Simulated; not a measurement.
# Zone-centre vibrations of SrO

SrO, hexagonal, space group P6₃/mmc (No. 194), with a = 4.187 Å and c = 5.046 Å. The modes were computed with LDA by linear response (a plane-wave cutoff of 1143 eV and 6 × 6 × 4 k-points). Each line is drawn with a width of 8 cm⁻¹, chosen for the plot; the lines are those of transverse modes, and the longitudinal ones of polar modes lie higher.

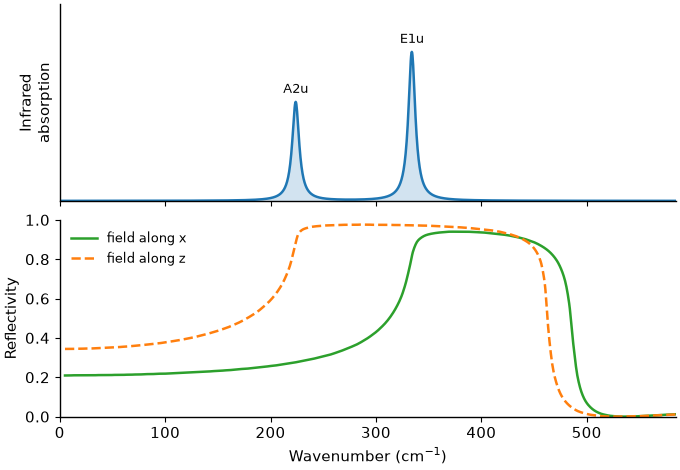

The primitive cell has four atoms, so there are 9 optical modes at the zone centre; they fall on six frequencies. In the infrared spectrum the E1u mode at 334.1 cm⁻¹ is the strongest. With the field along x more than 80 % of the light is reflected from about 335 to 470 cm⁻¹: the reststrahlen band. The reflectivity treats each mode as an oscillator whose damping is assumed to be 2 % of its frequency.

SrO normally takes another structure (Fm3̄m).

The run (DFPT phonons, LDA, SrO, 4 atoms, k-mesh 6×6×4, cutoff 1142.9 eV) took 69 s on 4 threads of Arm Neoverse V2, shared host.
